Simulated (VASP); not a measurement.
# Geometry relaxation, with input and output: ZrH (part 1 of 2)

ZrH (P4₂/mmc, 4 atoms in the cell), computed with Kohn-Sham DFT of a periodic cell, PBE, VASP PAW PBE potentials, recommended, no spin polarisation (VASP 6.6.1).

The structure derives from an entry of the Crystallography Open Database.

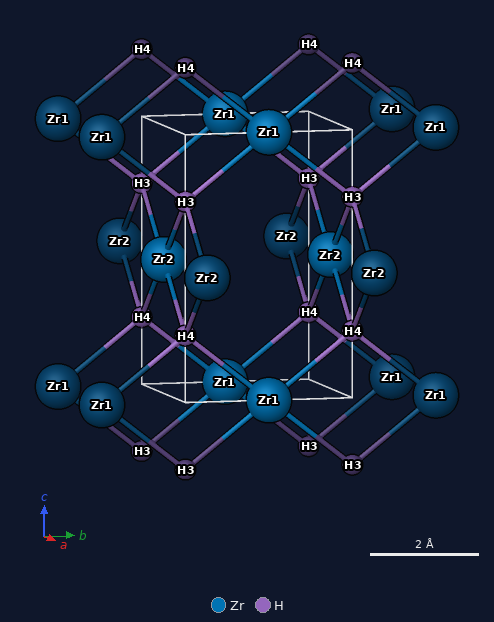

Figure 1. The starting structure (ball-and-stick view of the cell of the calculation, seen slightly off an axis; neighbours outside the cell are drawn fainter; atoms are numbered from 1 in the order of the input).

### INCAR
```
SYSTEM = ZrH
PREC = Accurate ; ENCUT = 520
EDIFF = 1E-7 ; ISMEAR = 0
SIGMA = 0.1 ; LREAL = .False.
LASPH = .True. ; NELM = 120
ALGO = Normal ; ISIF = 3
LWAVE = .False. ; LCHARG = .False.
GGA = PE ; IBRION = 2
NSW = 60 ; EDIFFG = -0.005
POTIM = 0.3
```

### KPOINTS
```
Automatic mesh
0
Gamma
  8 8 6
  0 0 0
```

### POSCAR
```
ZrH                                     
1.0
    3.2256541891     -0.0000000000      0.0000000000
   -0.0000000000      3.2256541891      0.0000000000
    0.0000000000      0.0000000000      5.0364675535
  Zr              H             
     2     2
Direct
     0.0000000000000000    0.5000000000000000    0.0000000000000000
     0.5000000000000000    0.0000000000000000    0.5000000000000000
     0.0000000000000000    0.0000000000000000    0.7500000000000000
     0.0000000000000000    0.0000000000000000    0.2500000000000000
```

Launch command:
```bash
cat potpaw_PBE.64/Zr_sv/POTCAR potpaw_PBE.64/H/POTCAR > POTCAR
mpirun -np 1 vasp_std > vasp.out
```

### OSZICAR
```
N       E                     dE             d eps       ncg     rms          rms(c)
DAV:   1     0.224714625786E+03    0.22471E+03   -0.14569E+04  2040   0.151E+03
DAV:   2    -0.107265319103E+02   -0.23544E+03   -0.23325E+03  2426   0.417E+02
DAV:   3    -0.272493872208E+02   -0.16523E+02   -0.16400E+02  3808   0.827E+01
DAV:   4    -0.276024291031E+02   -0.35304E+00   -0.35246E+00  2412   0.133E+01
DAV:   5    -0.276145740289E+02   -0.12145E-01   -0.12135E-01  3324   0.159E+00    0.192E+01
DAV:   6    -0.258347767467E+02    0.17798E+01   -0.31707E+00  2166   0.128E+01    0.728E+00
DAV:   7    -0.255258341684E+02    0.30894E+00   -0.17425E+00  2763   0.816E+00    0.118E+00
DAV:   8    -0.255391023136E+02   -0.13268E-01   -0.16765E-01  2644   0.250E+00    0.676E-01
DAV:   9    -0.255398045639E+02   -0.70225E-03   -0.14111E-02  2495   0.983E-01    0.204E-01
DAV:  10    -0.255393496721E+02    0.45489E-03   -0.13341E-03  2866   0.216E-01    0.478E-02
DAV:  11    -0.255393437212E+02    0.59509E-05   -0.86466E-05  2872   0.780E-02    0.863E-03
DAV:  12    -0.255393427505E+02    0.97077E-06   -0.24849E-06  2729   0.119E-02    0.363E-03
DAV:  13    -0.255393419195E+02    0.83095E-06   -0.31828E-07  1924   0.363E-03    0.148E-03
DAV:  14    -0.255393417618E+02    0.15772E-06   -0.62588E-08  1392   0.253E-03    0.122E-04
DAV:  15    -0.255393417746E+02   -0.12774E-07   -0.10333E-08  1383   0.106E-03
   1 F= -.25539342E+02 E0= -.25534321E+02  d E =-.255393E+02
       N       E                     dE             d eps       ncg     rms          rms(c)
DAV:   1    -0.255393966079E+02   -0.54846E-04   -0.17168E-03  2089   0.433E-01    0.698E-02
DAV:   2    -0.255393550322E+02    0.41576E-04   -0.17353E-04  2452   0.119E-01    0.233E-02
DAV:   3    -0.255393440673E+02    0.10965E-04   -0.51447E-05  2965   0.566E-02    0.129E-02
DAV:   4    -0.255393462952E+02   -0.22280E-05   -0.52012E-06  2661   0.113E-02    0.478E-03
DAV:   5    -0.255393483516E+02   -0.20564E-05   -0.26891E-06  3142   0.928E-03    0.251E-03
DAV:   6    -0.255393488548E+02   -0.50314E-06   -0.13342E-07  1506   0.303E-03    0.298E-04
DAV:   7    -0.255393489258E+02   -0.71004E-07   -0.15012E-08  1173   0.137E-03
   2 F= -.25539349E+02 E0= -.25534334E+02  d E =-.715118E-05
```

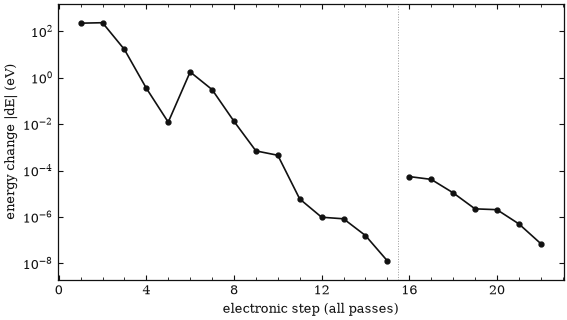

Figure 2. Convergence of the self-consistent field: energy change |dE| against the electronic step. Each stretch between dotted lines is the SCF of one geometry step of a relaxation. The 2 ionic steps take 7 to 15 electronic steps each. The density is held fixed in the first few steps, and dE rises again when its update begins.

### Parts of OUTCAR
```
SYSTEM = ZrH
   PREC = Accurate
   ENCUT = 520
   EDIFF = 1E-7
   ISMEAR = 0
   LREAL = .False.
   LASPH = .True.
   NELM = 120
   ISIF = 3
   GGA = PE
   IBRION = 2
   NSW = 60
   EDIFFG = -0.005
   POTIM = 0.3

 ion  position               nearest neighbor table
   1  0.000  0.500  0.000-   3 2.05   4 2.05   3 2.05   4 2.05   2 3.40   2 3.40   2 3.40   2 3.40
                             2 3.40   2 3.40   2 3.40   2 3.40
   2  0.500  0.000  0.500-   3 2.05   4 2.05   3 2.05   4 2.05   1 3.40   1 3.40   1 3.40   1 3.40
                             1 3.40   1 3.40   1 3.40   1 3.40
   3  0.000  0.000  0.750-   1 2.05   2 2.05   1 2.05   2 2.05
   4  0.000  0.000  0.250-   1 2.05   2 2.05   1 2.05   2 2.05

  LATTYP: Found a simple tetragonal cell.
 ALAT       =     3.2256541891
 C/A-ratio  =     1.5613786408

  Lattice vectors:

 A1 = (   3.2256541891,   0.0000000000,   0.0000000000)
 A2 = (   0.0000000000,   3.2256541891,   0.0000000000)
 A3 = (   0.0000000000,   0.0000000000,   5.0364675535)

Analysis of symmetry for initial positions (statically):
=====================================================================
 Subroutine PRICEL returns:
 Original cell was already a primitive cell.

 Routine SETGRP: Setting up the symmetry group for a
 simple tetragonal supercell.

 Subroutine GETGRP returns: Found 16 space group operations
 (whereof  8 operations were pure point group operations)
 out of a pool of 16 trial point group operations.

The static configuration has the point symmetry D_2h.
 The point group associated with its full space group is D_4h.

Analysis of symmetry for dynamics (positions and initial velocities):
=====================================================================
 Subroutine PRICEL returns:
 Original cell was already a primitive cell.

 Routine SETGRP: Setting up the symmetry group for a
 simple tetragonal supercell.

 Subroutine GETGRP returns: Found 16 space group operations
 (whereof  8 operations were pure point group operations)
 out of a pool of 16 trial point group operations.

The dynamic configuration has the point symmetry D_2h.
 The point group associated with its full space group is D_4h.

 Subroutine INISYM returns: Found 16 space group operations
 (whereof  8 operations are pure point group operations),
 and found     1 'primitive' translations

----------------------------------------------------------------------------------------

                                     Primitive cell

  volume of cell :      52.4037

  direct lattice vectors                    reciprocal lattice vectors
     3.225654189  0.000000000  0.000000000     0.310014633  0.000000000  0.000000000
     0.000000000  3.225654189  0.000000000     0.000000000  0.310014633  0.000000000
     0.000000000  0.000000000  5.036467553     0.000000000  0.000000000  0.198551860

  length of vectors
     3.225654189  3.225654189  5.036467553     0.310014633  0.310014633  0.198551860

  position of ions in fractional coordinates (direct lattice)
     0.000000000  0.500000000  0.000000000
     0.500000000  0.000000000  0.500000000
     0.000000000  0.000000000  0.750000000
     0.000000000  0.000000000  0.250000000

  ion indices of the primitive-cell ions
   primitive index   ion index
                 1           1
                 2           2
                 3           3
                 4           4

----------------------------------------------------------------------------------------

 KPOINTS: Automatic mesh

Automatic generation of k-mesh.
 Grid dimensions read from file:
 generate k-points for:    8    8    6

 Generating k-lattice:

  Cartesian coordinates                     Fractional coordinates (reciprocal lattice)
     0.038751829  0.000000000  0.000000000     0.125000000  0.000000000  0.000000000
     0.000000000  0.038751829  0.000000000     0.000000000  0.125000000  0.000000000
     0.000000000  0.000000000  0.033091977     0.000000000  0.000000000  0.166666667

  Length of vectors
     0.038751829  0.038751829  0.033091977

  Shift w.r.t. Gamma in fractional coordinates (k-lattice)
     0.000000000  0.000000000  0.000000000

 Subroutine IBZKPT returns following result:
 ===========================================

 Found     60 irreducible k-points:

 Following reciprocal coordinates:
            Coordinates               Weight
  0.000000  0.000000  0.000000      1.000000
  0.125000  0.000000  0.000000      4.000000
  0.250000  0.000000  0.000000      4.000000
  0.375000  0.000000  0.000000      4.000000
  0.500000  0.000000  0.000000      2.000000
  0.125000  0.125000  0.000000      4.000000
  0.250000  0.125000  0.000000      8.000000
  0.375000  0.125000  0.000000      8.000000
  0.500000  0.125000  0.000000      4.000000
  0.250000  0.250000  0.000000      4.000000
  0.375000  0.250000  0.000000      8.000000
  0.500000  0.250000  0.000000      4.000000
  0.375000  0.375000  0.000000      4.000000
  0.500000  0.375000  0.000000      4.000000
  0.500000  0.500000  0.000000      1.000000
  0.000000  0.000000  0.166667      2.000000
  0.125000  0.000000  0.166667      8.000000
  0.250000  0.000000  0.166667      8.000000
  0.375000  0.000000  0.166667      8.000000
  0.500000  0.000000  0.166667      4.000000
  0.125000  0.125000  0.166667      8.000000
  0.250000  0.125000  0.166667     16.000000
  0.375000  0.125000  0.166667     16.000000
  0.500000  0.125000  0.166667      8.000000
 [... further k-points ...]
   k-points           NKPTS =     60   k-points in BZ     NKDIM =     60   number of bands    NBANDS=     17
   number of dos      NEDOS =    301   number of ions     NIONS =      4
   total plane-waves  NPLWV =  23040
   dimension x,y,z NGX =    24 NGY =   24 NGZ =   40
   dimension x,y,z NGXF=    48 NGYF=   48 NGZF=   80
   ions per type =               2   2
   NGX,Y,Z   is equivalent  to a cutoff of  12.37, 12.37, 13.20 a.u.
   NGXF,Y,Z  is equivalent  to a cutoff of  24.74, 24.74, 26.41 a.u.
 SYSTEM =  ZrH
   PREC   = accura    normal or accurate (medium, high low for compatibility)
   ISTART =      0    job   : 0-new  1-cont  2-samecut
   ICHARG =      2    charge: 1-file 2-atom 10-const
   ISPIN  =      1    spin polarized calculation?
   LNONCOLLINEAR =      F non collinear calculations
   LSORBIT =      F    spin-orbit coupling
   LASPH  =      T    aspherical Exc in radial PAW
   ENCUT  =  520.0 eV  38.22 Ry    6.18 a.u.   6.00  6.00  9.36*2*pi/ulx,y,z
   NELM   =    120;   NELMIN=  2; NELMDL= -5     # of ELM steps
   EDIFF  = 0.1E-06   stopping-criterion for ELM
   LREAL  =      F    real-space projection
   EDIFFG = -.5E-02   stopping-criterion for IOM
   NSW    =     60    number of steps for IOM
   IBRION =      2    ionic relax: 0-MD 1-quasi-New 2-CG
   NFREE  =      1    steps in history (QN), initial steepest desc. (CG)
   ISIF   =      3    stress and relaxation
   ISYM   =      2    0-nonsym 1-usesym 2-fastsym
   POTIM  = 0.3000    time-step for ionic-motion
   TEBEG  =    0.0;   TEEND  =   0.0 temperature during run
   PSTRESS=    0.0 pullay stress
   NELECT =      26.0000    total number of electrons
   NUPDOWN=      -1.0000    fix difference up-down
   EMIN   =  10.00;   EMAX   =-10.00  energy-range for DOS
   EFERMI =   0.00;   METHOD = LEGACY
   ISMEAR =     0;   SIGMA  =   0.10  broadening in eV -4-tet -1-fermi 0-gaus
   EFERMI_NEDOS =   21; number of points for ismear=-14 and -15
   IALGO  =     38    algorithm
   IMIX   =      4    mixing-type and parameters
     AMIX     =   0.40;   BMIX     =  1.00
     AMIX_MAG =   1.60;   BMIX_MAG =  1.00
  volume/ion in A,a.u.               =      13.10        88.41
  Fermi-wavevector in a.u.,A,eV,Ry     =   1.296021  2.449125 22.853306  1.679671
  Thomas-Fermi vector in A             =   2.427504
   LORBIT       =      0    0 simple, 1 ext, 2 COOP (PROOUT), +10 PAW based schemes
   GGA     = PE    functional components
   LHFCALC =     F    Hartree Fock is set to
   AEXX    =    0.0000 exact exchange contribution
   IVDW    =     0    specifies the selected vdW correction
   LEPSILON=     F    determine dielectric tensor
   LRPA    =     F    only Hartree local field effects (RPA)
 conjugate gradient relaxation of ions
 non-spin polarized calculation
 Gauss-broadening in eV      SIGMA  =   0.10
  energy-cutoff  :      520.00
  volume of cell :       52.40
 maximum number of plane-waves:      1440
 NGX is ok and might be reduce to    24
   NGX = 11   NGY = 11   NGZ = 19

--------------------------------------- Ionic step        1  -------------------------------------------
```

Cost: the PBE cell relaxation behind this (4 atoms in its input) took 31 s of wall time on one MPI rank of Intel Xeon 6975P-C (Granite Rapids). The host was shared, so the time is rough.
